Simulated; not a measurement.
**CH4S (triplet): inputs that go wrong at distance C1–H5 along a hydrogen transfer = 1.244 Å**

2 inputs are run for CH4S (triplet) as typed; the log has to tell whether the result can be used and what must change.

Program: an electronic-structure code, Gaussian basis. Level of theory: the settings change from run to run. These are calculated values, not measurements.

### 1 What is computed

The geometry derives from fragments relaxed apart (PBE0/def2-TZVP) and kept rigid, so it is no stationary point. A hydrogen atom is moved between rigid fragments.

6 atoms, charge 0, spin multiplicity 3.

Atoms are counted from 1 here; the program's logs count them from 0.

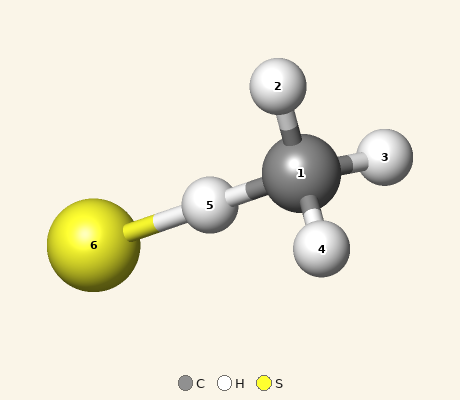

The structure; carbon grey, hydrogen white, sulfur yellow; atoms are numbered from 1 in the order of the file.

### 2 Attempt 1

Contents of in.yaml:

```yaml
crystal:
  periodic: [false, false, false]
  atoms:
    - {symbol: C, position_ang: [-1.889511, 0.000000, 0.000000]}
    - {symbol: H, position_ang: [-2.252716, 1.027301, 0.000000]}
    - {symbol: H, position_ang: [-2.252716, -0.513650, 0.889668]}
    - {symbol: H, position_ang: [-2.252716, -0.513650, -0.889669]}
    - {symbol: H, position_ang: [-0.645511, 0.000000, 0.000000]}
    - {symbol: S, position_ang: [0.940489, 0.000000, 0.000000]}
basis:
  gaussian: {orbitals: def2-mTZVP}
magnetization: {spin_polarized: false, initial_magnetization: 2}
correlation: {method: sc_nevpt2, electrons: outside_noble_gas, active_space: {window: {electrons: 4, orbitals: 4}, states: [{multiplicity: 3, irrep: Sigma, weights: [1]}]}}
```

Started as:

```bash
$ dft run in.yaml --threads 1 --pin off --events-out ev --progress --plain --max-ram 2393MiB
```

Standard output:

```text
Functional definition: HF
  name "HF"
  cite "Fock, Z. Phys. 61, 126 (1930) doi:10.1007/BF01340294"
  parent pbe
  exchange = exact_x
  correlation = 0
866 factors; integrals over basis functions are off by at most 2.4e-7 eV
mean field evaluation 1: about -11907.4765 eV, gradient 1.9e1 eV
mean field evaluation 2: about -11907.4773 eV, gradient 1.9e1 eV
mean field evaluation 4: about -11908.7779 eV, gradient 2.7e0 eV
mean field evaluation 8: about -11908.8326 eV, gradient 1.3e-1 eV
mean field evaluation 16: about -11908.8331 eV, gradient 6.4e-5 eV
mean field evaluation 32: about -11908.8331 eV, gradient 1.2e-2 eV
mean field evaluation 64: about -11908.8331 eV, gradient 1.5e-5 eV
mean field -11908.83305234 eV, -437.6415425767 hartree, gradient 5.3e-6 eV, S^2 2.000000; 8 other end points of the search recorded, 0 dependent functions left out
reference -11908.83305234 eV, -437.6415425767 hartree; 14, 12 occupied and 39, 41 virtual orbitals, 866 factors
Error: the irrep Sigma is not accepted for these orbitals, which take A', A'', or 1 to 2
```

Wall time 4.2 s (1 thread of Arm Neoverse V1, shared host).

What is wrong: The run stopped with an error. The symmetry label isn't in the molecule's group. Fix: name an irrep that the log lists.

### 3 Attempt 2

Contents of in.yaml:

```yaml
crystal:
  periodic: [false, false, false]
  atoms:
    - {symbol: C, position_ang: [-2.252716, 1.077301, 0.000000]}
    - {symbol: H, position_ang: [-2.252716, 1.027301, 0.000000]}
    - {symbol: H, position_ang: [-2.252716, -0.513650, 0.889668]}
    - {symbol: H, position_ang: [-2.252716, -0.513650, -0.889669]}
    - {symbol: H, position_ang: [-0.645511, 0.000000, 0.000000]}
    - {symbol: S, position_ang: [0.940489, 0.000000, 0.000000]}
basis:
  gaussian: {orbitals: cc-pVDZ}
magnetization: {spin_polarized: false, initial_magnetization: 2}
hamiltonian: {pseudopotentials: {relativity: none}}
correlation: {method: ccsd_t, electrons: outside_noble_gas}
accuracy: high
```

Same command.

Standard output, shortened:

```text
Functional definition: HF
  name "HF"
  cite "Fock, Z. Phys. 61, 126 (1930) doi:10.1007/BF01340294"
  parent pbe
[...]
1083 factors; integrals over basis functions are off by at most 3.7e-9 eV
[...]
mean field -10554.05723100 eV, -387.8544494422 hartree, gradient 1.3e-8 eV, S^2 2.000000; 26 other end points of the search recorded, 0 dependent functions left out
[...]
determinant -10554.05723100 eV, -387.8544494422 hartree, with singles and doubles -10564.50679225 eV, -388.2384637351 hartree
determinant -10554.05212828 eV, -387.8542619206 hartree, with singles and doubles -10564.47998245 eV, -388.2374784932 hartree
determinant -10552.86893426 eV, -387.8107803425 hartree, with singles and doubles -10562.17363929 eV, -388.1527219454 hartree
determinant -10552.79815490 eV, -387.8081792492 hartree, with singles and doubles -10562.09603899 eV, -388.1498701870 hartree
[...]
determinant -10550.63750529 eV, -387.7287768403 hartree, with singles and doubles -10560.27218353 eV, -388.0828447351 hartree
determinant -10554.05723100 eV, -387.8544494422 hartree, with singles and doubles -10564.53951528 eV, -388.2396662845 hartree
determinant -10554.05212828 eV, -387.8542619206 hartree, with singles and doubles -10564.50976036 eV, -388.2385728112 hartree
[...]
unrestricted determinant -10557.39017496 eV, -387.9769328735 hartree, S^2 3.6274
6 core orbitals not correlated: weight in the atoms' cores, before any rotation towards them, 0.989 or more for the frozen orbitals, at most 0.002 for the correlated occupied ones
reference -10554.05723100 eV, -387.8544494422 hartree; 8, 6 occupied and 38, 40 virtual orbitals, 1083 factors
second order -8.31979362 eV of doubles, -0.15825899 eV of singles
cycle   1  -10.48228463 eV  change   -3.5e-7 eV  update   5.0e-6
[...]
cycle  21  -10.48230034 eV  change  -6.5e-10 eV  update   1.1e-9
perturbative correction -0.57313380 eV, -0.0210622788 hartree
Total energy: -10565.11266514 eV, -388.2607291534 hartree
```

Run time: 52 s. Hardware: 1 thread of Arm Neoverse V1, shared host.

What is wrong: The run converged, which proves nothing about the input. One atom lies on top of another. The shortest distance is 0.05 Å, against 1.09 Å in the geometry of step 1. Its energy belongs to another geometry. Cure: restore its position.

### 4 Summary

```csv
attempt,level,ended,cause,time
1,"NEVPT2(4,4)/def2-mTZVP",stopped by an error,the symmetry label isn't in the molecule's group,4.2 s
2,CCSD(T) on ROHF/cc-pVDZ,converged,one atom lies on top of another,52 s
```

1 stopped by an error, 1 converged. The input that converges on a wrong geometry or spin is the dangerous one: no error points at it, so geometry and ⟨S²⟩ have to be checked.
